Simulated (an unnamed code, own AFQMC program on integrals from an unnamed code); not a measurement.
# CHSi (doublet): quantum Monte Carlo beside coupled cluster, cc-pVTZ, part 2 of 2

unnamed code, Gaussian basis, and an in-house AFQMC program on its integrals; all values are calculated; cc-pVTZ, frozen cores. Earlier steps stand in the parts before.

**10. CCSD(T) on UHF**

The input, in.yaml:

```yaml
crystal:
  periodic: [false, false, false]
  atoms:
    - {symbol: Si, position_ang: [0.000000, 0.000000, 1.481442]}
    - {symbol: C, position_ang: [0.000000, 0.000000, -0.201009]}
    - {symbol: H, position_ang: [0.000000, 0.000000, -1.280432]}
basis:
  gaussian: {orbitals: def2-TZVPP}
magnetization: {spin_polarized: true, initial_magnetization: 1}
correlation: {method: ccsd_t, electrons: outside_noble_gas}
```

Started as:

```sh
> dft run in.yaml --threads 1 --pin off --events-out ev --progress --plain --max-ram 16896MiB --backend cuda --devices 0, --max-vram 18GiB
```

What it wrote, shortened:

```text
Functional definition: HF
  name "HF"
  cite "Fock, Z. Phys. 61, 126 (1930) doi:10.1007/BF01340294"
  parent pbe
[...]
518 factors; integrals over basis functions are off by at most 1.1e-3 eV
[...]
mean field -8905.66362186 eV, -327.2771016276 hartree, gradient 9.7e-6 eV, S^2 1.070365; 12 other end points of the search recorded, 0 dependent functions left out
determinant -8905.66362186 eV, -327.2771016276 hartree, with singles and doubles -8912.45536989 eV, -327.5266937644 hartree
determinant -8904.30715977 eV, -327.2272525653 hartree, with singles and doubles -8910.56326588 eV, -327.4571602245 hartree
determinant -8903.24723681 eV, -327.1883011149 hartree, with singles and doubles -8909.15559661 eV, -327.4054293330 hartree
determinant -8903.24239472 eV, -327.1881231717 hartree, with singles and doubles -8910.53628543 eV, -327.4561687110 hartree
determinant -8903.01351745 eV, -327.1797120871 hartree, with singles and doubles -8910.73726930 eV, -327.4635547321 hartree
6 core orbitals not correlated: weight in the atoms' cores, before any rotation towards them, 1.000 or more for the frozen orbitals, at most 0.000 for the correlated occupied ones
reference -8905.66362186 eV, -327.2771016276 hartree; 5, 4 occupied and 76, 77 virtual orbitals, 518 factors
second order -5.64893253 eV of doubles, -0.00000000 eV of singles
cycle   1  -6.69614945 eV  change   -4.1e-1 eV  update   2.3e-2
[...]
cycle  10  -6.72333161 eV  change   -7.6e-6 eV  update   1.0e-5
perturbative correction -0.35727935 eV, -0.0131297738 hartree
Total energy: -8912.74423281 eV, -327.5373092809 hartree
```

Run time: 24 s. Hardware: 1 × NVIDIA H100 80GB HBM3 with 1 thread of AMD EPYC 7R13 (Zen 3), shared host; peak host memory 0.84 GiB.

From the report: ⟨S²⟩ of the determinant 1.070 (pure doublet: 0.75); correlation -7.0806 eV; T1 0.070; largest double amplitude 0.11.

**11. CCSD(T) on UHF**

Edit in.yaml of step 10 so:

```diff
@@ -7,3 +7,3 @@
 basis:
-  gaussian: {orbitals: def2-TZVPP}
+  gaussian: {orbitals: "def2-QZVPP.json"}
 magnetization: {spin_polarized: true, initial_magnetization: 1}
```

The command is unchanged.

What it wrote, shortened:

```text
Functional definition: HF
  name "HF"
  cite "Fock, Z. Phys. 61, 126 (1930) doi:10.1007/BF01340294"
  parent pbe
[...]
928 factors; integrals over basis functions are off by at most 1.3e-3 eV
[...]
mean field -8905.93657838 eV, -327.2871325948 hartree, gradient 9.6e-6 eV, S^2 1.070783; 12 other end points of the search recorded, 0 dependent functions left out
determinant -8905.93657838 eV, -327.2871325948 hartree, with singles and doubles -8913.13570717 eV, -327.5516956981 hartree
determinant -8904.57501682 eV, -327.2370961305 hartree, with singles and doubles -8911.19981345 eV, -327.4805529163 hartree
determinant -8903.54025514 eV, -327.1990693402 hartree, with singles and doubles -8909.84303546 eV, -327.4306922446 hartree
determinant -8903.51488119 eV, -327.1981368645 hartree, with singles and doubles -8911.19888025 eV, -327.4805186218 hartree
determinant -8903.28430454 eV, -327.1896633291 hartree, with singles and doubles -8911.42130957 eV, -327.4886927483 hartree
6 core orbitals not correlated: weight in the atoms' cores, before any rotation towards them, 1.000 or more for the frozen orbitals, at most 0.000 for the correlated occupied ones
reference -8905.93657838 eV, -327.2871325948 hartree; 5, 4 occupied and 146, 147 virtual orbitals, 928 factors
second order -6.05897157 eV of doubles, -0.00000000 eV of singles
cycle   1  -7.00066952 eV  change   -5.7e-1 eV  update   2.8e-2
[...]
cycle  11  -7.04364351 eV  change   -1.5e-6 eV  update   7.4e-6
perturbative correction -0.39282581 eV, -0.0144360823 hartree
Total energy: -8913.37304770 eV, -327.5604178017 hartree
```

Wall time 29 s (1 × NVIDIA H100 80GB HBM3 with 1 thread of AMD EPYC 7R13 (Zen 3), shared host); peak host memory 0.94 GiB.

From the report: ⟨S²⟩ of the determinant 1.071 (pure doublet: 0.75); correlation -7.4365 eV; T1 0.071; largest double amplitude 0.09.

**12. Phaseless AFQMC, CISD trial on UHF**

It reads the integrals that the CCSD(T) run on this determinant wrote.

Started as:

```sh
> afqmc ham --method phaseless --trial cisd --walkers 1400 --populations 20 --least-time 60 --time-step 0.005 --steps-per-block 50 --equilibration-blocks 28 --max-blocks 4000 --target-error 0.00018 --factor-cut 1e-05 --start spin_pure --seed 5384 --release-times 0.24,0.51,0.99,1.62,2.4 --release-step 0.03 --release-every 3 --taylor-order 6
```

What it wrote:

```text
orbitals 72  electrons 5 4  factors 455 of 459
reference energy -327.27938947 Eh
CCSD correlation -0.24729372 Eh in 13 cycles, weight of the determinant in the CISD state 0.7873
energy of the start -327.506446 Eh
 block  time / (1/Eh)  mean weight  energy / Eh
     1     0.250  0.9998  -327.515536
     2     0.500  1.0002  -327.522888
     3     0.750  0.9999  -327.527491
     4     1.000  1.0005  -327.530914
     5     1.250  0.9998  -327.532645
     6     1.500  1.0006  -327.535223
     7     1.750  1.0004  -327.536070
     8     2.000  1.0001  -327.538928
     9     2.250  1.0003  -327.539290
    10     2.500  1.0001  -327.540246
    13     3.250  1.0001  -327.540240
    17     4.250  1.0001  -327.543451
    21     5.250  0.9998  -327.540875
    25     6.250  1.0002  -327.543556
    29     7.250  1.0000  -327.541727
    33     8.250  0.9998  -327.541851
    37     9.250  0.9997  -327.541691
    41    10.250  0.9999  -327.544389
    45    11.250  0.9996  -327.541414
    49    12.250  0.9996  -327.543209
    53    13.250  0.9996  -327.542399
    57    14.250  0.9998  -327.542155
    61    15.250  1.0011  -327.544152
    65    16.250  0.9998  -327.543666
    69    17.250  1.0003  -327.542879
    73    18.250  1.0005  -327.542455
    77    19.250  1.0002  -327.541870
    81    20.250  1.0005  -327.542336
    85    21.250  0.9993  -327.541929
    89    22.250  1.0003  -327.540290
    93    23.250  1.0006  -327.542473
    97    24.250  1.0000  -327.540272
   101    25.250  1.0000  -327.539577
   105    26.250  0.9995  -327.541237
   109    27.250  1.0001  -327.543499
   113    28.250  0.9998  -327.541866
   117    29.250  0.9997  -327.539954
   121    30.250  0.9997  -327.540360
   125    31.250  1.0008  -327.540587
   129    32.250  1.0000  -327.542876
   133    33.250  0.9989  -327.541743
   137    34.250  0.9997  -327.542256
   141    35.250  1.0000  -327.540003
   145    36.250  0.9998  -327.540951
   149    37.250  0.9996  -327.541318
   153    38.250  1.0003  -327.540173
   157    39.250  1.0001  -327.543205
   161    40.250  1.0004  -327.540674
   165    41.250  1.0003  -327.539858
   169    42.250  1.0004  -327.543183
   173    43.250  1.0004  -327.541789
   177    44.250  1.0004  -327.539644
   181    45.250  0.9998  -327.539462
   185    46.250  1.0004  -327.540675
error from the spread of 20 populations
released: time / (1/Eh)  energy / Eh  error  mean overlap
  0.24  -327.542111  0.000219  0.9971
  0.51  -327.542237  0.000162  0.9984
  0.99  -327.542605  0.000182  0.9938
  1.62  -327.542800  0.000203  0.9917
  2.40  -327.542883  0.000379  0.9923
energy -327.541766 +/- 0.000200 Eh
```

Energy -8912.8655 ± 0.0054 eV. Caveats: constraint bias not in the error.

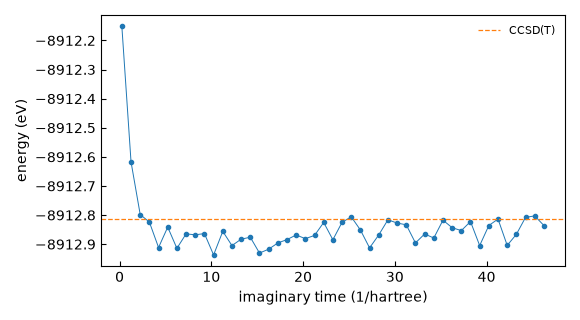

Block energies along the walk.

**13. Phaseless AFQMC, single-determinant trial on UHF**

It reads the integrals that the CCSD(T) run on this determinant wrote.

Started as:

```sh
> afqmc ham --method phaseless --trial hf --walkers 1400 --populations 20 --least-time 40 --time-step 0.005 --steps-per-block 20 --equilibration-blocks 112 --max-blocks 4000 --target-error 0.0009000000000000001 --factor-cut 1e-05 --start spin_pure --seed 6158 --taylor-order 6
```

What it wrote:

```text
orbitals 72  electrons 5 4  factors 455 of 459
reference energy -327.27938947 Eh
CCSD correlation -0.24729372 Eh in 13 cycles, weight of the determinant in the CISD state 0.7873
energy of the start -327.287083 Eh
 block  time / (1/Eh)  mean weight  energy / Eh
     1     0.100  1.0002  -327.341608
     2     0.200  1.0012  -327.378880
     3     0.300  1.0018  -327.409431
     4     0.400  1.0013  -327.430720
     5     0.500  1.0009  -327.449281
     6     0.600  1.0006  -327.462024
     7     0.700  1.0019  -327.470827
     8     0.800  1.0004  -327.474941
     9     0.900  1.0003  -327.485853
    10     1.000  1.0003  -327.493997
    17     1.700  1.0002  -327.521179
    33     3.300  1.0006  -327.547321
    49     4.900  0.9998  -327.551679
    65     6.500  1.0002  -327.534749
    81     8.100  1.0005  -327.545702
    97     9.700  0.9997  -327.531236
   113    11.300  1.0000  -327.548225
   129    12.900  1.0001  -327.539446
   145    14.500  0.9997  -327.529926
   161    16.100  0.9999  -327.528180
   177    17.700  1.0002  -327.550198
   193    19.300  0.9998  -327.535368
   209    20.900  1.0003  -327.551380
   225    22.500  1.0001  -327.541117
   241    24.100  0.9988  -327.544050
   257    25.700  0.9998  -327.538947
   273    27.300  1.0002  -327.540010
   289    28.900  0.9997  -327.538215
   305    30.500  1.0002  -327.542831
   321    32.100  1.0000  -327.541048
   337    33.700  0.9999  -327.541170
   353    35.300  1.0002  -327.541374
   369    36.900  1.0000  -327.533618
   385    38.500  0.9996  -327.547079
   401    40.100  1.0003  -327.537529
   417    41.700  0.9999  -327.540242
   433    43.300  0.9995  -327.536722
   449    44.900  0.9995  -327.532900
   465    46.500  0.9997  -327.536380
   481    48.100  0.9996  -327.539175
   497    49.700  0.9999  -327.540660
   513    51.300  0.9999  -327.534244
   529    52.900  1.0002  -327.542394
   545    54.500  1.0001  -327.541760
   561    56.100  1.0001  -327.551476
   577    57.700  0.9998  -327.536113
   593    59.300  0.9999  -327.546241
   609    60.900  1.0001  -327.529325
   625    62.500  0.9997  -327.548074
   641    64.100  0.9993  -327.538670
error from the spread of 20 populations
energy -327.540035 +/- 0.000875 Eh
```

Hardware: 1 × NVIDIA H100 80GB HBM3 with 2 threads of AMD EPYC 7R13 (Zen 3), shared host.

Energy -8912.8184 ± 0.0238 eV. Caveats: constraint bias not in the error.

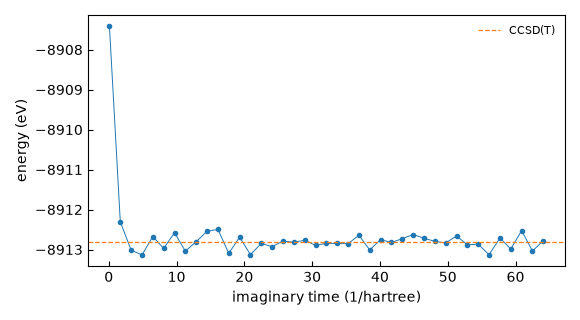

Block energies along the walk.

**14. Free-projection AFQMC, CISD trial on UHF**

It reads the integrals that the CCSD(T) run on this determinant wrote.

Started as:

```sh
> afqmc ham --method free --trial cisd --walkers 1400 --time-step 0.03 --max-blocks 4000 --target-error 0.00036 --factor-cut 1e-05 --seed 5923 --times 0,0.3,0.6,1.2,1.8,2.4,3.6,4.8,6 --taylor-order 8
```

What it wrote:

```text
orbitals 72  electrons 5 4  factors 455 of 459
reference energy -327.27938947 Eh
CCSD correlation -0.24729372 Eh in 13 cycles, weight of the determinant in the CISD state 0.7873
repeat  energy at the last time / Eh  error
    10  -327.541140  0.001689
    20  -327.541253  0.000971
    30  -327.542275  0.000787
    40  -327.542620  0.000798
    50  -327.542223  0.000797
time / (1/Eh)  energy / Eh  error  mean overlap
  0.00  -327.526710  0.000071  1.2703
  0.30  -327.534901  0.000089  1.2689
  0.60  -327.538012  0.000098  1.2676
  1.20  -327.540447  0.000123  1.2678
  1.80  -327.541640  0.000188  1.2704
  2.40  -327.542275  0.000213  1.2661
  3.60  -327.542503  0.000283  1.2783
  4.80  -327.542186  0.000391  1.2983
  6.00  -327.542391  0.000741  1.3378
energy -327.542391 +/- 0.000741 Eh
```

Energy -8912.8825 ± 0.0202 eV. Caveats: remainder of the start not in the error; start is not spin pure; error above the target.

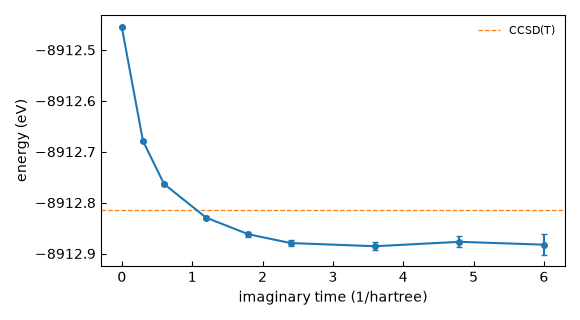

Energy against projection time, with error bars.

**15. All levels side by side**

On the UHF determinant, counted from CCSDT(Q) (a yardstick, not exact):

```
                                                              level  energy (eV)  from CCSDT(Q) (kcal/mol)  statistical error (kcal/mol)
                                                                 HF   -8905.7259                   +165.43                                       
                                                                MP2   -8911.3780                    +35.08                                       
                                                               CCSD   -8912.4551                    +10.25                                       
                                                            CCSD(T)   -8912.8137                     +1.98                                       
                                                           CCSDT(Q)   -8912.8994                      0.00                                       
              Phaseless AFQMC, CISD trial, step 0.005, 1400 walkers   -8912.8655                     +0.78                          0.13
Phaseless AFQMC, single-determinant trial, step 0.005, 1400 walkers   -8912.8184                     +1.87                          0.55
         Free-projection AFQMC, CISD trial, step 0.03, 1400 walkers   -8912.8825                     +0.39                          0.46
```

The functionals' totals stand on their own zeros and serve differences with other points: PBE -8921.854 eV; r2SCAN -8925.907 eV; PBE0 -8922.585 eV; B3LYP -8927.948 eV; wB97M-V -8926.411 eV; B2PLYP -8923.147 eV.

**16. Results**

The summary covers parts 1 to 2.

| quantity | value |
| --- | --- |
| CCSD(T) on UHF from CCSDT(Q) | +1.98 kcal/mol |
| Phaseless AFQMC, CISD trial on UHF from CCSDT(Q) | +0.78 ± 0.13 kcal/mol |
| Phaseless AFQMC, single-determinant trial on UHF from CCSDT(Q) | +1.87 ± 0.55 kcal/mol |
| Free-projection AFQMC, CISD trial on UHF from CCSDT(Q) | +0.39 ± 0.46 kcal/mol |

On UHF the phaseless walk with the CISD trial lies +0.78 kcal/mol from CCSDT(Q), 6 times its error bar. Free projection has no constraint; at the last time it gives +0.39 ± 0.46 kcal/mol, and from a start that isn't spin pure other spins can mix in. Error bars are statistical and leave out the constraint, the time step and what remains of the start.
